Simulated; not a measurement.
# SrFeO3: which magnetic order is lowest

Aim: find out whether SrFeO3 carries moments, and which collinear order costs least.

Method: PBEsol with U = 4.5 eV on Fe d; plane-wave spin-polarised DFT, collinear, default PAW files, self-consistent single point.

Experimental background.

“Neutron diffraction study of spin and charge ordering in SrFeO(3-delta)” (2012, arxiv:1207.0921) reports for SrFeO3, cubic perovskite, by single-crystal neutron diffraction (floating-zone crystal annealed at 5 kbar oxygen, 2 K): moment (ordered Fe4+ moment in helical phase I) 2.96 ± 0.012 μB.

### Step 1. The starting structure

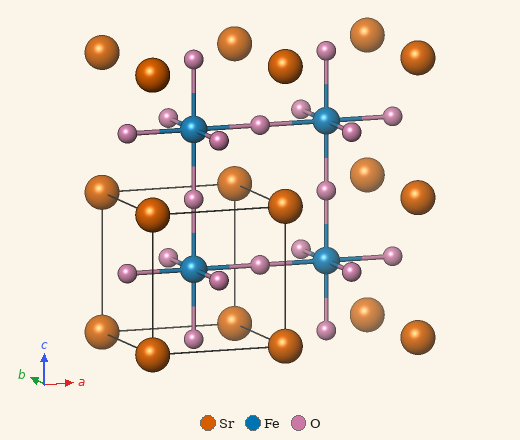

The starting structure, seen slightly off an axis (strontium orange, iron blue, oxygen pink). 2×1×2 cells are drawn. Some periodic images of atoms are drawn too.

As a file:

```cif
data_structure
_symmetry_space_group_name_H-M 'P 1'
_symmetry_Int_Tables_number 1
_cell_length_a 3.8288
_cell_length_b 3.8288
_cell_length_c 3.8288
_cell_angle_alpha 90.000
_cell_angle_beta 90.000
_cell_angle_gamma 90.000
_cell_volume 56.13
loop_
_atom_site_label
_atom_site_type_symbol
_atom_site_fract_x
_atom_site_fract_y
_atom_site_fract_z
_atom_site_occupancy
Sr1 Sr 0.00000 0.00000 0.00000 1
Fe2 Fe 0.50000 0.50000 0.50000 1
O3 O 0.00000 0.50000 0.50000 1
O4 O 0.50000 0.00000 0.50000 1
O5 O 0.50000 0.50000 0.00000 1
```

### Step 2. Start 1: ferro +

The first start has every moment pointing the same way.

Input file input.yaml:

```yaml
crystal:
  lattice:
    - [3.8288137933, 0.0, 0.0]
    - [0.0, 3.8288137933, 0.0]
    - [0.0, 0.0, 3.8288137933]
  atoms:
    - { symbol: Sr, position: [0.0, 0.0, 0.0] }
    - { symbol: Fe, position: [0.5, 0.5, 0.5], spin: 4.0 }
    - { symbol: O, position: [0.0, 0.5, 0.5] }
    - { symbol: O, position: [0.5, 0.0, 0.5] }
    - { symbol: O, position: [0.5, 0.5, 0.0] }
magnetization:
  spin_polarized: true
kpoints:
  mp_grid: { grid: [8, 8, 8] }
hamiltonian:
  xc: pbesol
  hubbard: { sites: [{ species: Fe, l: d, u_eff: 4.5 }] }
scf:
  occupations: { method: fermi_dirac, width: 0.02 }
checkpoint:
  write: ground.run
  compress: false
  write_wavefunctions: false
  write_every: 100000
```

The run is started by

```bash
> dft run input.yaml --threads 4 --pin off --max-ram 15360MiB --backend cpu --events-out ev --progress --plain --runs-dir out
```

Numbers of over 12 decimals in the logs are rounded to 6 here.

The program printed:

```text
Sr: projections on atomic orbitals take those of the free atom [Ar 3d10] 4s2 4p6 5s2, of charge +0.00 (hamiltonian.pseudopotentials.projection_atoms); the dataset's partial waves leave at most 2.8e-6 of an orbital's norm unspanned inside its sphere
Fe: projections on atomic orbitals take those of the free atom [Ne] 3s2 3p6 3d6 4s2, of charge +0.00 (hamiltonian.pseudopotentials.projection_atoms); the dataset's partial waves leave at most 1.1e-6 of an orbital's norm unspanned inside its sphere
O: projections on atomic orbitals take those of the free atom [He] 2s2 2p4, of charge +0.00 (hamiltonian.pseudopotentials.projection_atoms); the dataset's partial waves leave at most 1.9e-8 of an orbital's norm unspanned inside its sphere
Engine: dft, aarch64-unknown-linux-gnu
Pseudopotentials: kind: paw
Pseudopotential: Sr, paw, valence charge 10, recommended cutoff 420 eV (normal), Sr.paw
Pseudopotential: Fe, paw, valence charge 16, recommended cutoff 420 eV (normal), Fe.paw
Pseudopotential: O, paw, valence charge 6, recommended cutoff 420 eV (normal), O.paw
Functional definition: PBEsol
  exchange = pbesol_x
  correlation = pbesol_c
Crystal: 5 atoms, lattice volume = 56.130 Å³
Basis set: ecut = 420 eV, 1045 PW (Γ)
Bands: 29, of which v1, the nominal top of the filled ones, is band 22 counted from 1 (21 counted from 0)
Symmetry: 48 space group operations
Space group: Pm-3m (ITA 221), of the structure as read, at distance tolerance 3.8e-5 Å
Magnetic group: BNS 221.92 (UNI 1594), of the structure as read, at distance tolerance 3.8e-5 Å
k-points: 35 of 512
Non-local potential: Sr, projectors of the file, l = 0: 3, l = 1: 2, l = 2: 2
Non-local potential: Fe, projectors of the file, l = 0: 3, l = 1: 2, l = 2: 3, l = 3: 1
Non-local potential: O, projectors of the file, l = 0: 2, l = 1: 2, l = 2: 1
PAW form: soft (Blöchl's): semilocal exchange-correlation on the pseudo side does not see the compensation charge
PAW frozen core: Sr, regenerated for the run's functional, and the local potential with it (the file was generated under x = pbe(κ = 0.804, μ = 0.219515), c = pbe(β = 0.066725))
PAW frozen core: Fe, regenerated for the run's functional, and the local potential with it (the file was generated under x = pbe(κ = 0.804, μ = 0.219515), c = pbe(β = 0.066725))
PAW frozen core: O, regenerated for the run's functional, and the local potential with it (the file was generated under x = pbe(κ = 0.804, μ = 0.219515), c = pbe(β = 0.066725))
PAW one-centre angular grid: Sr, 110 points (default); XC on 64 Gauss nodes
PAW one-centre angular grid: Fe, 590 points (default); XC on 64 Gauss nodes
PAW one-centre angular grid: O, 110 points (default); XC on 64 Gauss nodes
Initial density: superposition of atomic densities (chi_scale 0.1, normalization cell, long waves kept (reshape's long-wave potential 0.00 eV rms))
Starting moments: Σ|m| = 4 μB on 1 of 5 sites
Initial wavefunctions: pseudopotential atomic-orbital guess
Functional: x = pbesol(κ = 0.804, μ = 0.123457), c = pbesol(β = 0.046)
SCF iter   1: F=—  HF=-9623.631671 eV  |F-HF|=—  |Δ(HF+E_count)|=         —  Δρ=3.71e-2 (↑3.71e-2 ↓3.70e-2)  dr2=2.16e0  dr2_m=1.78e-1  M=4.000 μB ∫|m|=4.222 μB  β_m=1.00  ethr=3.10e-3  ⟨swp⟩=7.7  Hψ=9820  notcnv=0
preconditioner: auto → Resta (q_TF=auto, 2.620 Å⁻¹)  ε∞=5.9  [insulator: Δε(μ)=0.129 eV  Ē_g=13.116 eV  σ=0.020 eV  W_gap=0.88  n_scr=18 (ndim 8)  ℏωp=28.9 eV  f_vac=0.000  D(μ)=0.15/eV (n_scr^D=0)  ε∞_Penn≈5.9]
spin=Collinear: Resta preconditioning applied to the charge; magnetization (m = ρ↑ − ρ↓) channel mixes plain (no charge-response kernel on spin).
SCF iter   2: F=—  HF=-9623.512104 eV  |F-HF|=—  |Δ(HF+E_count)|=   1.20e-1  Δρ=2.22e-2 (↑2.09e-2 ↓2.22e-2)  dr2=1.21e0  dr2_m=4.72e-3  M=4.000 μB ∫|m|=4.274 μB  β_m=1.00  ethr=3.10e-3  ⟨swp⟩=2.3  Hψ=2946  notcnv=0  defer=155
SCF iter   3: F=—  HF=-9623.400075 eV  |F-HF|=—  |Δ(HF+E_count)|=   1.12e-1  Δρ=9.19e-3 (↑9.19e-3 ↓9.14e-3)  dr2=2.09e-1  dr2_m=2.70e-3  M=4.000 μB ∫|m|=4.250 μB  β_m=0.30  ethr=2.74e-3  ⟨swp⟩=2.7  Hψ=3264  notcnv=0  defer=155
SCF iter   4: F=—  HF=-9623.416092 eV  |F-HF|=—  |Δ(HF+E_count)|=   1.60e-2  Δρ=6.10e-3 (↑6.10e-3 ↓5.36e-3)  dr2=4.74e-2  dr2_m=3.02e-3  M=4.000 μB ∫|m|=4.237 μB  β_m=0.30  ethr=4.75e-4  ⟨swp⟩=2.7  Hψ=3977  notcnv=0  defer=151
SCF iter   5: F=—  HF=-9623.443318 eV  |F-HF|=—  |Δ(HF+E_count)|=   2.72e-2  Δρ=3.86e-3 (↑3.51e-3 ↓3.86e-3)  dr2=5.54e-3  dr2_m=4.78e-3  M=4.000 μB ∫|m|=4.224 μB  β_m=0.30  ethr=1.08e-4  ⟨swp⟩=2.6  Hψ=3822  notcnv=0  defer=151
SCF iter   6: F=—  HF=-9623.464728 eV  |F-HF|=—  |Δ(HF+E_count)|=   2.14e-2  Δρ=4.49e-3 (↑1.79e-3 ↓4.49e-3)  dr2=5.70e-3  dr2_m=4.67e-3  M=4.000 μB ∫|m|=4.213 μB  β_m=0.30  ethr=1.26e-5  ⟨swp⟩=2.0  Hψ=3638  notcnv=0  defer=151
SCF iter   7: F=—  HF=-9623.474137 eV  |F-HF|=—  |Δ(HF+E_count)|=   9.41e-3  Δρ=2.20e-3 (↑2.18e-3 ↓2.20e-3)  dr2=9.06e-5  dr2_m=2.42e-3  M=4.000 μB ∫|m|=4.211 μB  β_m=0.30  ethr=1.26e-5  ⟨swp⟩=2.4  Hψ=2931  notcnv=0  defer=151
SCF iter   8: F=—  HF=-9623.479451 eV  |F-HF|=—  |Δ(HF+E_count)|=   5.31e-3  Δρ=1.84e-3 (↑1.77e-3 ↓1.84e-3)  dr2=6.13e-5  dr2_m=1.65e-3  M=4.000 μB ∫|m|=4.207 μB  β_m=0.30  ethr=2.06e-7  ⟨swp⟩=2.0  Hψ=3557  notcnv=0  defer=151
SCF iter   9: F=—  HF=-9623.482318 eV  |F-HF|=—  |Δ(HF+E_count)|=   2.87e-3  Δρ=1.57e-3 (↑1.57e-3 ↓1.15e-3)  dr2=1.07e-4  dr2_m=9.52e-4  M=4.000 μB ∫|m|=4.205 μB  β_m=0.30  ethr=1.39e-7  ⟨swp⟩=2.0  Hψ=3665  notcnv=0  defer=151
SCF iter  10: F=—  HF=-9623.483737 eV  |F-HF|=—  |Δ(HF+E_count)|=   1.42e-3  Δρ=1.20e-3 (↑1.18e-3 ↓1.20e-3)  dr2=6.17e-7  dr2_m=7.29e-4  M=4.000 μB ∫|m|=4.202 μB  β_m=0.30  ethr=1.39e-7  ⟨swp⟩=2.0  Hψ=3193  notcnv=0  defer=151
Mixer restart at iter 10: flushing history
spin-set hold released at iteration 10 (site moments contracting): the magnetisation degrees of freedom join the quasi-Newton model from the next iteration; the mixer history was flushed
SCF iter  11: F=—  HF=-9623.484516 eV  |F-HF|=—  |Δ(HF+E_count)|=   7.78e-4  Δρ=1.01e-3 (↑9.76e-4 ↓1.01e-3)  dr2=1.59e-6  dr2_m=5.09e-4  M=4.000 μB ∫|m|=4.199 μB  β_m=0.64  ethr=1.40e-9  ⟨swp⟩=3.0  Hψ=4862  notcnv=0  defer=151
SCF iter  12: F=—  HF=-9623.485514 eV  |F-HF|=—  |Δ(HF+E_count)|=   9.99e-4  Δρ=2.22e-4 (↑2.22e-4 ↓2.18e-4)  dr2=1.78e-6  dr2_m=2.38e-5  M=4.000 μB ∫|m|=4.191 μB  β_m=0.82  ethr=1.40e-9  ⟨swp⟩=3.9  Hψ=5502  notcnv=0  defer=151
SCF iter  13: F=—  HF=-9623.485537 eV  |F-HF|=—  |Δ(HF+E_count)|=   2.29e-5  Δρ=1.46e-4 (↑6.83e-5 ↓1.46e-4)  dr2=2.24e-5  dr2_m=8.80e-7  M=4.000 μB ∫|m|=4.189 μB  β_m=0.61  ethr=1.40e-9  ⟨swp⟩=2.6  Hψ=3781  notcnv=0  defer=151
SCF iter  14: F=—  HF=-9623.485534 eV  |F-HF|=—  |Δ(HF+E_count)|=   3.18e-6  Δρ=4.95e-5 (↑3.26e-5 ↓4.95e-5)  dr2=2.48e-6  dr2_m=7.04e-8  M=4.000 μB ∫|m|=4.189 μB  β_m=0.47  ethr=1.40e-9  ⟨swp⟩=2.9  Hψ=3833  notcnv=0  defer=151
SCF iter  15: F=—  HF=-9623.485534 eV  |F-HF|=—  |Δ(HF+E_count)|=   3.09e-7  Δρ=1.61e-5 (↑9.89e-6 ↓1.61e-5)  dr2=2.10e-7  dr2_m=1.38e-8  M=4.000 μB ∫|m|=4.189 μB  β_m=0.73  ethr=1.40e-9  ⟨swp⟩=2.0  Hψ=3175  notcnv=0  defer=151
SCF iter  16: F=-9623.485534 eV  HF=-9623.485534 eV  |F-HF|=2.38e-8  |Δ(HF+E_count)|=   3.36e-9  Δρ=5.55e-6 (↑3.65e-6 ↓5.55e-6)  dr2=2.93e-8  dr2_m=1.02e-9  M=4.000 μB ∫|m|=4.189 μB  ethr=2.27e-10  ⟨swp⟩=2.2  Hψ=3864  notcnv=0
SCF 1 converged in 16 iterations: F = -9623.485534 eV  dr2 = 2.93e-8
  greatest PAW one-centre occupation: 1.001 electrons in one spin orbital (limit 2), on the Fe atom at site 1 (counted from 0), in its partial waves of l = 1
SCF converged after 16 iterations
Magnetization: 4.0000 μB (24.0000 up, 20.0000 down)
Absolute magnetization: 4.2031 μB (∫|ρ↑−ρ↓|, with the PAW one-centre terms)
Spin contamination: 0.1710 ħ² per cell (⟨S²⟩ above its minimum at these occupations)
Per-site moments (μB) at R_I (Å): [(0.00871176, 1.116794), (3.409301, 0.789693), (0.062830, 0.789693), (0.062830, 0.789693), (0.062830, 0.789693)]
Free energy (F): -9623.485534 eV
Harris-Foulkes:  -9623.485534 eV  (|F-HF|=2.38e-8)
Internal energy: -9623.485201 eV  (E = F + TS)
E sigma→0 (E₀):  -9623.485368 eV
Entropy (-TS):   -0.000332 eV (-0.066 meV/atom)
Fermi energy:    10.711509 eV
--- Per-component energies (eV) ---
  E_band       = -372.924083
  E_kinetic    = 1110.061927
  E_local      = -4332.072076  (includes V_loc(G=0)·N_el)
  E_nonlocal   = 567.946670
  E_hartree    = 1659.806748
  E_xc         = -507.422607
  E_vxc        = -593.616374  (∫ρ·V_xc dr)
  E_hubbard    = 2.449140  (on-site DFT+U / exact-exchange correction)
  E_vhub       = -8.328077  (the Hubbard potential's part of the band-sum identity)
  E_paw        = -4431.675207  (= ΣΔE_a)
  E_vpaw       = -436.547749  (= ΣTr[D̂ρ^β])
  E_aug_tail   = 0.008673  (compensation charges beyond the density's cutoff)
  E_ewald      = -3693.007883
  E_core_change = 0.419413  (= ΣΔE_core)
  E_smearing   = -0.000332  (= −TS)
  E_closure    = -0.000000  (closes the sum)
  Σ components = -9623.485534   (vs F -9623.485534, Δ=0.00e0)
Occupation matrices written to <dir>
```

Run time: 3.1 s. Hardware: 4 threads of Arm Neoverse V2, shared host; peak memory 0.43 GiB; 9.9 s of CPU time.

Site moment by atom:

| atom | site moment (μB) |
| --- | --- |
| Sr1 | 0.01 |
| Fe2 | 3.41 |
| O3 | 0.06 |
| O4 | 0.06 |
| O5 | 0.06 |

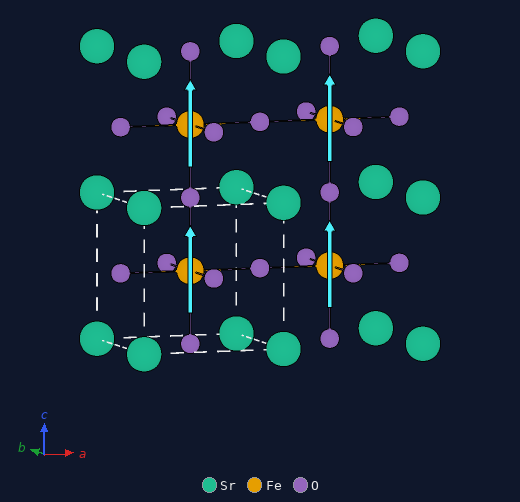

Site moment as arrows, the longest 3.41 μB. Up and down stand for the sign. Arrows give size and sign along the axis of quantisation, drawn up and down the page. 2×1×2 cells are drawn. Some periodic images of atoms are drawn too.

The run ends ferromagnetic, with moments up to 3.41 μB.

### Step 3. Order 2, typed as antiferro q=(1/2,1/2,1/2) +−

Wavevectors q are in fractions of the reciprocal vectors of the first cell as typed.

Opposed moments come next; the k mesh has the same density, so that energies compare.

The shells start from the occupation matrices of the lowest run so far, in the hope that the orders share one orbital state.

This order needs a doubled cell of 10 atoms.

Input file input.yaml:

```yaml
crystal:
  lattice:
    - [7.6576275866, 0.0, 0.0]
    - [3.8288137933, 3.8288137933, 0.0]
    - [3.8288137933, 0.0, 3.8288137933]
  atoms:
    - { symbol: Sr, position: [0.0, 0.0, 0.0] }
    - { symbol: Sr, position: [0.5, 0.0, 0.0] }
    - { symbol: Fe, position: [0.75, 0.5, 0.5], spin: 4.0 }
    - { symbol: Fe, position: [0.25, 0.5, 0.5], spin: -4.0 }
    - { symbol: O, position: [0.5, 0.5, 0.5] }
    - { symbol: O, position: [0.0, 0.5, 0.5] }
    - { symbol: O, position: [0.0, 0.0, 0.5] }
    - { symbol: O, position: [0.5, 0.0, 0.5] }
    - { symbol: O, position: [0.0, 0.5, 0.0] }
    - { symbol: O, position: [0.5, 0.5, 0.0] }
magnetization:
  spin_polarized: true
kpoints:
  mp_grid: { grid: [4, 8, 8] }
hamiltonian:
  xc: pbesol
  hubbard:
    occupation_matrices:
      a1_more:
        matrix:
          - [0.8749, 0.0, 0.0, 0.0, 0.0]
          - [0.0, 0.9972, 0.0, 0.0, 0.0]
          - [0.0, 0.0, 0.9972, 0.0, 0.0]
          - [0.0, 0.0, 0.0, 0.8749, 0.0]
          - [0.0, 0.0, 0.0, 0.0, 0.9972]
      a1_less:
        matrix:
          - [0.2989, 0.0, 0.0, 0.0, 0.0]
          - [0.0, 0.1797, 0.0, 0.0, 0.0]
          - [0.0, 0.0, 0.1797, 0.0, 0.0]
          - [0.0, 0.0, 0.0, 0.2989, 0.0]
          - [0.0, 0.0, 0.0, 0.0, 0.1797]
    sites:
      - { site: 2, l: d, u_eff: 4.5, starting_ns: [{ spin: up, occupation_matrix: a1_more }, { spin: down, occupation_matrix: a1_less }] }
      - { site: 3, l: d, u_eff: 4.5, starting_ns: [{ spin: up, occupation_matrix: a1_less }, { spin: down, occupation_matrix: a1_more }] }
scf:
  occupations: { method: fermi_dirac, width: 0.02 }
  lower_state_search: "off"
checkpoint:
  write: ground.run
  compress: false
  write_wavefunctions: false
  write_every: 100000
```

The program printed:

```text
[...]
Crystal: 10 atoms, lattice volume = 112.259 Å³
Basis set: ecut = 420 eV, 2133 PW (Γ)
Bands: 58, of which v1, the nominal top of the filled ones, is band 44 counted from 1 (43 counted from 0)
Symmetry: 48 space group operations
[...]
k-points: 19 of 256
[...]
Starting moments: Σ|m| = 8 μB on 2 of 10 sites
Starting magnetic order: antiferromagnet; a translation exchanges its spin sublattices: spin-degenerate at every k-point
[...]
SCF iter   1: F=—  HF=-19246.787133 eV  |F-HF|=—  |Δ(HF+E_count)|=         —  Δρ=3.67e-2 (↑3.67e-2 ↓3.67e-2)  dr2=4.65e0  dr2_m=1.52e-1  M=0.000 μB ∫|m|=7.342 μB  β_m=1.00  ethr=3.10e-3  ⟨swp⟩=7.3  Hψ=4613  notcnv=0  defer=14
[...]
spin=Collinear: Kerker preconditioning applied to the charge; magnetization (m = ρ↑ − ρ↓) channel mixes plain (no charge-response kernel on spin).
SCF iter   2: F=—  HF=-19246.641449 eV  |F-HF|=—  |Δ(HF+E_count)|=   1.46e-1  Δρ=2.27e-2 (↑2.27e-2 ↓2.27e-2)  dr2=2.67e0  dr2_m=1.96e-2  M=0.000 μB ∫|m|=7.579 μB  β_m=1.00  ethr=3.10e-3  ⟨swp⟩=2.0  Hψ=1390  notcnv=0  defer=139
[...]
SCF iter  19: F=-19246.270380 eV  HF=-19246.270381 eV  |F-HF|=3.32e-8  |Δ(HF+E_count)|=   6.35e-9  Δρ=2.81e-6 (↑2.81e-6 ↓2.81e-6)  dr2=2.94e-8  dr2_m=3.78e-10  M=0.000 μB ∫|m|=7.421 μB  ethr=1.14e-10  ⟨swp⟩=2.0  Hψ=1989  notcnv=0
SCF 1 converged in 19 iterations: F = -19246.270380 eV  dr2 = 2.94e-8
[...]
SCF converged after 19 iterations
Magnetization: 0.0000 μB (44.0000 up, 44.0000 down)
Absolute magnetization: 7.4264 μB (∫|ρ↑−ρ↓|, with the PAW one-centre terms)
[...]
Per-site moments (μB) at R_I (Å): [(-4.125446827658628e-16, 1.116794), (4.646863576075544e-16, 1.116794), (3.295894, 0.789693), (-3.295894, 0.789693), (-9.788262891502453e-17, 0.789693), (1.474643026392019e-16, 0.789693), (-1.0832073414493705e-17, 0.789693), (-8.505245626703959e-18, 0.789693), (-3.655010493803898e-17, 0.789693), (-7.20158297874563e-18, 0.789693)]
Free energy (F): -19246.270380 eV
[...]
Internal energy: -19246.258658 eV  (E = F + TS)
E sigma→0 (E₀):  -19246.264519 eV
Entropy (-TS):   -0.011723 eV (-1.172 meV/atom)
Fermi energy:    10.408599 eV
[...]
--- Specified on-site occupations, and those of the state reported ---
  electrons in the specified blocks: 11.7566 specified, 11.8547 found
  site 2 (l=d) ↓: largest change of an orbital's occupation 0.0727; electrons 1.1369 specified, 1.2088 found; spectral distance 0.1112
  site 3 (l=d) ↑: largest change of an orbital's occupation 0.0727; electrons 1.1369 specified, 1.2088 found; spectral distance 0.1112
[...]
Occupation matrices written to <dir>
```

The job ended after 3.1 s (4 threads; peak memory 0.63 GiB; 12 s of CPU time).

Site moment by atom:

| atom | site moment (μB) |
| --- | --- |
| Sr1 | 0.00 |
| Sr2 | 0.00 |
| Fe3 | 3.30 |
| Fe4 | -3.30 |
| O5 | 0.00 |
| O6 | 0.00 |
| O7 | 0.00 |
| O8 | 0.00 |
| O9 | 0.00 |
| O10 | 0.00 |

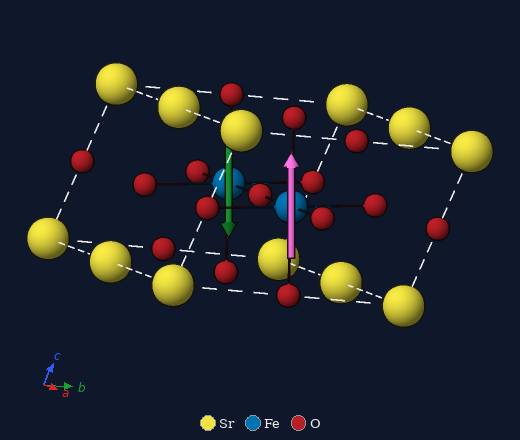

Site moment as arrows, the longest 3.30 μB. Up and down stand for the sign. Arrows give size and sign along the axis of quantisation, drawn up and down the page. The two directions have two colours. Some periodic images of atoms are drawn too.

The run ends antiferromagnetic, with moments up to 3.30 μB, 70.1 meV an atom above the first run in free energy.

### Step 4. Run 3 (antiferro q=(0,1/2,1/2) +−)

The density is converged from the given moments; the state reached depends on that start.

The shells start from the occupation matrices of the lowest run so far, in the hope that the orders share one orbital state.

The cell is doubled to 10 atoms to hold this order.

This run holds the same structure in another cell (a 7.658 → 3.829 Å, b 5.415 → 7.658 Å, α 60.0 → 45.0°, β 45.0 → 90.0°, γ 45.0 → 90.0°).

input.yaml, the sections that differ from step 3:

```yaml
crystal:
  lattice:
    - [3.8288137933, 0.0, 0.0]
    - [0.0, 7.6576275866, 0.0]
    - [0.0, 3.8288137933, 3.8288137933]
  atoms:
    - { symbol: Sr, position: [0.0, 0.0, 0.0] }
    - { symbol: Sr, position: [0.0, 0.5, 0.0] }
    - { symbol: Fe, position: [0.5, 0.0, 0.5], spin: 4.0 }
    - { symbol: Fe, position: [0.5, 0.5, 0.5], spin: -4.0 }
    - { symbol: O, position: [0.0, 0.0, 0.5] }
    - { symbol: O, position: [0.0, 0.5, 0.5] }
    - { symbol: O, position: [0.5, 0.75, 0.5] }
    - { symbol: O, position: [0.5, 0.25, 0.5] }
    - { symbol: O, position: [0.5, 0.25, 0.0] }
    - { symbol: O, position: [0.5, 0.75, 0.0] }
kpoints:
  mp_grid: { grid: [8, 4, 8] }
# magnetization, hamiltonian, scf, checkpoint: as in step 3
```

The program printed:

```text
[...]
Crystal: 10 atoms, lattice volume = 112.259 Å³
Basis set: ecut = 420 eV, 2137 PW (Γ)
Bands: 58, of which v1, the nominal top of the filled ones, is band 44 counted from 1 (43 counted from 0)
Symmetry: 16 space group operations
[...]
k-points: 45 of 256
[...]
Starting moments: Σ|m| = 8 μB on 2 of 10 sites
[...]
Free energy (F): -19246.603303 eV
[...]
Internal energy: -19246.600142 eV  (E = F + TS)
E sigma→0 (E₀):  -19246.601723 eV
Entropy (-TS):   -0.003161 eV (-0.316 meV/atom)
Fermi energy:    10.474801 eV
[...]
--- Specified on-site occupations, and those of the state reported ---
  electrons in the specified blocks: 11.7566 specified, 11.8309 found
[...]
Occupation matrices written to <dir>
[key lines of the parts left out:]
SCF converged after 17 iterations
Magnetization: 0.0000 μB (44.0000 up, 44.0000 down)
```

It took 7.7 s on 4 threads; peak memory 0.8 GiB; 28 s of CPU time.

(Part 1 of 2 ends here.)

[Logs and program files are shortened in this print: banners, set-up blocks, solver, clock and traceback lines can be left out without a mark of their own.]

[Logs are printed without paths, hosts, clocks, repeated set-up lines and the standing remarks that a program may print on its own settings, such as how far it seeks lower states.]

[Hosts, paths, dates, database ids (printed as entryN), source tags and the programs' standing remarks are cut or masked in the printed files.]

[Where a cell is said to come from a database of computed structures, the database is the Materials Project.]
